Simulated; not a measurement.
# MgH3− (singlet): correlated methods under varied settings at scale of all distances = 1.000

Aim: run MgH3− (singlet) at one geometry under a spread of methods and options, and see what each costs and gives.

Program: an electronic-structure code, Gaussian basis. Level of theory: the settings change from run to run. These are calculated values, not measurements.

18 further runs of the same task are left out: 8 for a known fault of the program, 9 that didn't finish, 1 set aside as unsound or not needed. Runs told in other sessions of the task aren't counted.

## (1) The geometry

The geometry derives from a PBE0/def2-TZVPD stationary point (not a proven minimum). All distances are scaled together.

4 atoms, charge -1, spin multiplicity 1.

Atoms are counted from 1 here; the program's logs count them from 0.

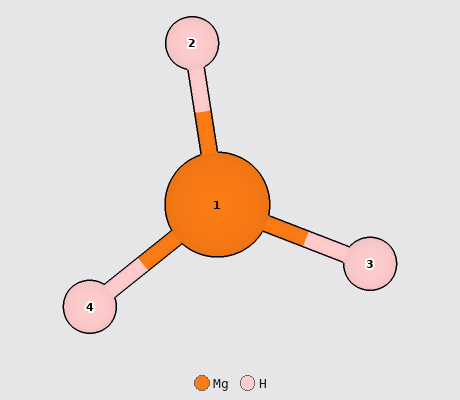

The structure; magnesium orange, hydrogen pink; atoms are numbered from 1 in the order of the file.

## (2) HF/6-31++G**

in.yaml reads:

```yaml
crystal:
  periodic: [false, false, false]
  atoms:
    - {symbol: Mg, position_ang: [0.000000, 0.000000, 0.000000]}
    - {symbol: H, position_ang: [1.809295, 0.014271, 0.006300]}
    - {symbol: H, position_ang: [-0.917001, 1.559769, -0.004800]}
    - {symbol: H, position_ang: [-0.892294, -1.574040, -0.001500]}
basis:
  gaussian: {orbitals: "6-31++G**"}
total_charge: -1
magnetization: {spin_polarized: true, initial_magnetization: 0}
hamiltonian: {xc: hf, pseudopotentials: {relativity: scalar}}
scf: {lower_state_search: full}
output: {orbitals: {seedname: orbitals}}
```

Run with:

```sh
$ dft run in.yaml --threads 1 --pin off --events-out ev --progress --plain --max-ram 2393MiB
```

Log:

```text
Functional definition: HF
  name "HF"
  cite "Fock, Z. Phys. 61, 126 (1930) doi:10.1007/BF01340294"
  parent pbe
  exchange = exact_x
  correlation = 0
341 factors; integrals over basis functions are off by at most 8.3e-4 eV
mean field evaluation 1: about -5484.6387 eV, gradient 5.9e0 eV
mean field evaluation 2: about -5484.6767 eV, gradient 6.0e0 eV
mean field evaluation 4: about -5485.2148 eV, gradient 1.7e-1 eV
mean field evaluation 8: about -5485.2152 eV, gradient 5.2e-4 eV
mean field -5485.21517046 eV, -201.5779395019 hartree, gradient 1.2e-5 eV, S^2 0.000000; 0 other end points of the search recorded, 0 dependent functions left out
reference -5485.21517046 eV, -201.5779395019 hartree; 8, 8 occupied and 33, 33 virtual orbitals, 341 factors
Total energy: -5485.21517046 eV, -201.5779395019 hartree
Relativity: scalar
```

Run time: 0.21 s. Hardware: 1 thread of Arm Neoverse V1, shared host.

From the report: ⟨S²⟩ of the determinant 0.000 (pure singlet: 0.00).

## (3) MP2 on RHF/6-31++G**

Changes to in.yaml since step 2:

```diff
@@ -10,5 +10,3 @@
 total_charge: -1
-magnetization: {spin_polarized: true, initial_magnetization: 0}
-hamiltonian: {xc: hf, pseudopotentials: {relativity: scalar}}
-scf: {lower_state_search: full}
-output: {orbitals: {seedname: orbitals}}
+magnetization: {spin_polarized: false}
+correlation: {method: mp2, electrons: all}
```

Launched as before.

Log:

```text
Functional definition: HF
  name "HF"
  cite "Fock, Z. Phys. 61, 126 (1930) doi:10.1007/BF01340294"
  parent pbe
  exchange = exact_x
  correlation = 0
341 factors; integrals over basis functions are off by at most 8.3e-4 eV
mean field evaluation 1: about -5477.0046 eV, gradient 8.4e0 eV
mean field evaluation 2: about -5477.0426 eV, gradient 8.5e0 eV
mean field evaluation 4: about -5477.5814 eV, gradient 2.4e-1 eV
mean field evaluation 8: about -5477.5816 eV, gradient 5.1e-4 eV
mean field -5477.58159287 eV, -201.2974106999 hartree, gradient 1.1e-6 eV, S^2 0.000000; 0 other end points of the search recorded, 0 dependent functions left out
reference -5477.58159287 eV, -201.2974106999 hartree; 8, 8 occupied and 33, 33 virtual orbitals, 341 factors
second order -1.94038564 eV of doubles, -0.00000000 eV of singles
Total energy: -5479.52197851 eV, -201.3687185569 hartree
```

Wall time 0.15 s (1 thread of Arm Neoverse V1, shared host).

## (4) CASCI(2,3)/def2-mTZVP

Changes to in.yaml since step 3:

```diff
@@ -8,5 +8,4 @@
 basis:
-  gaussian: {orbitals: "6-31++G**"}
+  gaussian: {orbitals: def2-mTZVP}
 total_charge: -1
-magnetization: {spin_polarized: false}
-correlation: {method: mp2, electrons: all}
+correlation: {active_space: {window: {electrons: 2, orbitals: 3}, fixed_orbitals: true, states: [{multiplicity: 1, weights: [1, 0.5]}], root: 0}}
```

The command is unchanged.

Log:

```text
Functional definition: HF
  name "HF"
  cite "Fock, Z. Phys. 61, 126 (1930) doi:10.1007/BF01340294"
  parent pbe
  exchange = exact_x
  correlation = 0
444 factors; integrals over basis functions are off by at most 7.7e-8 eV
mean field evaluation 1: about -5477.0882 eV, gradient 7.6e0 eV
mean field evaluation 2: about -5477.0926 eV, gradient 7.7e0 eV
mean field evaluation 4: about -5477.5013 eV, gradient 5.1e-1 eV
mean field evaluation 8: about -5477.5024 eV, gradient 1.3e-4 eV
mean field -5477.50239674 eV, -201.2945002958 hartree, gradient 1.4e-6 eV, S^2 0.000000; 0 other end points of the search recorded, 0 dependent functions left out
reference -5477.50239674 eV, -201.2945002958 hartree; 8, 8 occupied and 15, 15 virtual orbitals, 444 factors
state -5477.52958187 eV, -201.2954993308 hartree
state -5470.42690758 eV, -201.0344808652 hartree
WARN: the results are in doubt because the space or a class takes a part of the degenerate orbitals at -4.1494 eV
Total energy: -5477.52958187 eV, -201.2954993308 hartree
In doubt: the space or a class takes a part of the degenerate orbitals at -4.1494 eV
```

It took 0.12 s on 1 thread of Arm Neoverse V1, shared host.

From the report: 9 determinants; active occupations (of the averaged states) 1.66, 0.33, 0.00. Mind the lines of doubt at the end of the log.

## (5) CCSDT(Q)/B on RHF/def2-TZVP

Changes to in.yaml since step 4:

```diff
@@ -8,4 +8,5 @@
 basis:
-  gaussian: {orbitals: def2-mTZVP}
+  gaussian: {orbitals: def2-TZVP}
 total_charge: -1
-correlation: {active_space: {window: {electrons: 2, orbitals: 3}, fixed_orbitals: true, states: [{multiplicity: 1, weights: [1, 0.5]}], root: 0}}
+magnetization: {spin_polarized: false}
+correlation: {method: ccsdt_q_b, electrons: outside_noble_gas}
```

Launched as before.

Log:

```text
Functional definition: HF
  name "HF"
  cite "Fock, Z. Phys. 61, 126 (1930) doi:10.1007/BF01340294"
  parent pbe
  exchange = exact_x
  correlation = 0
768 factors; integrals over basis functions are off by at most 2.2e-7 eV
mean field evaluation 1: about -5477.4399 eV, gradient 8.7e0 eV
mean field evaluation 2: about -5477.4407 eV, gradient 8.7e0 eV
mean field evaluation 4: about -5477.9437 eV, gradient 5.5e-1 eV
mean field evaluation 8: about -5477.9448 eV, gradient 9.9e-5 eV
mean field evaluation 16: about -5477.9448 eV, gradient 5.4e-7 eV
mean field -5477.94475257 eV, -201.3107565725 hartree, gradient 5.4e-7 eV, S^2 0.000000; 0 other end points of the search recorded, 0 dependent functions left out
5 core orbitals not correlated: weight in the atoms' cores, before any rotation towards them, 1.000 or more for the frozen orbitals, at most 0.000 for the correlated occupied ones
reference -5477.94475257 eV, -201.3107565725 hartree; 3, 3 occupied and 42, 42 virtual orbitals, 768 factors
second order -1.92415557 eV of doubles, -0.00000000 eV of singles
cycle   1  -2.33694568 eV  change   -4.1e-1 eV  update   5.5e-2
cycle   2  -2.54098548 eV  change   -2.0e-1 eV  update   2.2e-2
cycle   3  -2.55027356 eV  change   -9.3e-3 eV  update   6.8e-3
cycle   4  -2.55418375 eV  change   -3.9e-3 eV  update   2.9e-3
cycle   5  -2.55386017 eV  change    3.2e-4 eV  update   6.6e-4
cycle   6  -2.55360585 eV  change    2.5e-4 eV  update   2.5e-4
cycle   7  -2.55366191 eV  change   -5.6e-5 eV  update   9.5e-5
cycle   8  -2.55369967 eV  change   -3.8e-5 eV  update   3.1e-5
cycle   9  -2.55369192 eV  change    7.7e-6 eV  update   1.0e-5
cycle  10  -2.55368747 eV  change    4.5e-6 eV  update   4.0e-6
cycle  11  -2.55368651 eV  change    9.7e-7 eV  update   1.4e-6
cycle  12  -2.55368699 eV  change   -4.9e-7 eV  update   3.5e-7
perturbative correction -0.00058944 eV, -0.0000216616 hartree
Total energy: -5480.49902900 eV, -201.4046245002 hartree
```

It took 4.2 s on 1 thread of Arm Neoverse V1, shared host.

From the report: correlation -2.5543 eV; T1 0.011; largest double amplitude 0.03.

## (6) CCSDT(Q)/B on RHF/def2-SVPD

Changes to in.yaml since step 5:

```diff
@@ -8,3 +8,3 @@
 basis:
-  gaussian: {orbitals: def2-TZVP}
+  gaussian: {orbitals: def2-SVPD}
 total_charge: -1
@@ -12 +12,2 @@
 correlation: {method: ccsdt_q_b, electrons: outside_noble_gas}
+output: {forces: true}
```

Same command.

Log:

```text
Functional definition: HF
  name "HF"
  cite "Fock, Z. Phys. 61, 126 (1930) doi:10.1007/BF01340294"
  parent pbe
  exchange = exact_x
  correlation = 0
711 factors; integrals over basis functions are off by at most 1.6e-7 eV
mean field evaluation 1: about -5475.4330 eV, gradient 8.0e0 eV
mean field evaluation 2: about -5475.4453 eV, gradient 8.1e0 eV
mean field evaluation 4: about -5475.9058 eV, gradient 2.4e-1 eV
mean field evaluation 8: about -5475.9063 eV, gradient 4.6e-4 eV
mean field -5475.90634465 eV, -201.2358464634 hartree, gradient 1.1e-6 eV, S^2 0.000000; 0 other end points of the search recorded, 0 dependent functions left out
5 core orbitals not correlated: weight in the atoms' cores, before any rotation towards them, 1.000 or more for the frozen orbitals, at most 0.000 for the correlated occupied ones
reference -5475.90634465 eV, -201.2358464634 hartree; 3, 3 occupied and 37, 37 virtual orbitals, 711 factors
second order -2.02298956 eV of doubles, -0.00000000 eV of singles
cycle   1  -2.49729964 eV  change   -4.7e-1 eV  update   5.9e-2
cycle   2  -2.72107109 eV  change   -2.2e-1 eV  update   2.4e-2
cycle   3  -2.73081895 eV  change   -9.7e-3 eV  update   7.0e-3
cycle   4  -2.73505500 eV  change   -4.2e-3 eV  update   3.3e-3
cycle   5  -2.73478156 eV  change    2.7e-4 eV  update   7.4e-4
cycle   6  -2.73444810 eV  change    3.3e-4 eV  update   2.7e-4
cycle   7  -2.73447931 eV  change   -3.1e-5 eV  update   1.0e-4
cycle   8  -2.73451858 eV  change   -3.9e-5 eV  update   3.1e-5
cycle   9  -2.73451311 eV  change    5.5e-6 eV  update   1.1e-5
cycle  10  -2.73450862 eV  change    4.5e-6 eV  update   4.0e-6
cycle  11  -2.73450843 eV  change    1.9e-7 eV  update   1.4e-6
cycle  12  -2.73450875 eV  change   -3.2e-7 eV  update   4.0e-7
perturbative correction -0.00058774 eV, -0.0000215991 hartree
the calculation of the forces begins
mean field evaluation 16: about -5475.8894 eV, gradient 1.2e-1 eV
Total energy: -5478.64144114 eV, -201.3363594055 hartree
Atom 0 at     0.000000     0.000000     0.000000 Å, force    -0.000002    -0.000000    -0.000000 eV/Å
Atom 1 at     1.809295     0.014271     0.006300 Å, force     0.075018     0.000592     0.000261 eV/Å
Atom 2 at    -0.917001     1.559769    -0.004800 Å, force    -0.038020     0.064670    -0.000199 eV/Å
Atom 3 at    -0.892294    -1.574040    -0.001500 Å, force    -0.036996    -0.065261    -0.000062 eV/Å
Dipole moment:     0.000000     0.000000     0.000000 e Å
```

Run time: 22 s. Hardware: 1 thread of Arm Neoverse V1, shared host; peak memory 0.53 GiB.

From the report: correlation -2.7351 eV; T1 0.011; largest double amplitude 0.03.

## (7) The runs in one table

 † marks a result that the program doubts.

```
                                              level         correlated  functions  energy (eV)    time
                      HF/6-31++G** (relativity set)                            41   -5485.2152  0.21 s
                               MP2 on RHF/6-31++G**                all         41   -5479.5220  0.15 s
CASCI(2,3)/def2-mTZVP (lowest root of an average) †                            23   -5477.5296  0.12 s
                        CCSDT(Q)/B on RHF/def2-TZVP  outside noble gas         50   -5480.4990   4.2 s
                        CCSDT(Q)/B on RHF/def2-SVPD  outside noble gas         45   -5478.6414    22 s
```

## (8) Results

| quantity | value |
| --- | --- |
| runs | 5 |
| quickest | CASCI(2,3)/def2-mTZVP (lowest root of an average) †, 0.12 s |
| slowest | CCSDT(Q)/B on RHF/def2-SVPD, 22 s |

In words: Total energies in different bases, with other cores or another treatment of relativity can't be set against each other. CCSDT(Q)/B on RHF/def2-SVPD took 184 times as long as CASCI(2,3)/def2-mTZVP (lowest root of an average) †; the jobs differ in more than the method.
